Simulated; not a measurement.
# Relaxation around Ga on the Mg site in MgF₂

Ga on the Mg site in MgF₂, a crystal with space group P4₂/mnm: charge state −1, in a supercell of 72 atoms. The atoms were relaxed with PBEsol.

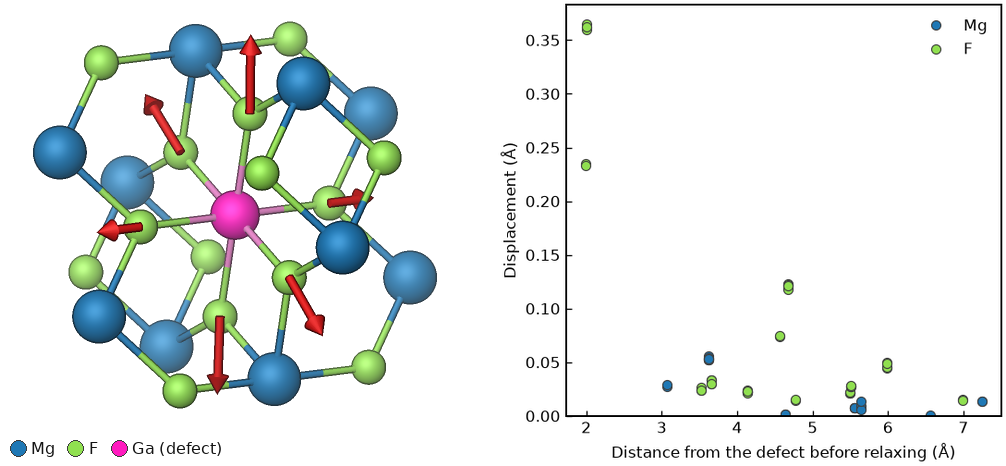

Left: the surroundings of the defect before relaxing, with arrows 4 times as long as the displacements. Right: how far each other atom moves.

The nearest neighbours of the Ga atom are six F. Their distance from it grows from 2.00 to 2.31 Å on average. They don't all do so alike: afterwards they lie between 2.22 and 2.36 Å away. The largest displacement of another atom is 0.36 Å; beyond 4.6 Å, half the shortest distance between a defect and its periodic image, no atom moves by more than 0.13 Å.

Cost of the run (relaxation of atoms, PBEsol, Mg23GaF48, 72 atoms, charge -1, k-mesh 1×1×1, cutoff 420 eV): 82 s of wall time on 4 threads of Arm Neoverse V1, shared host.
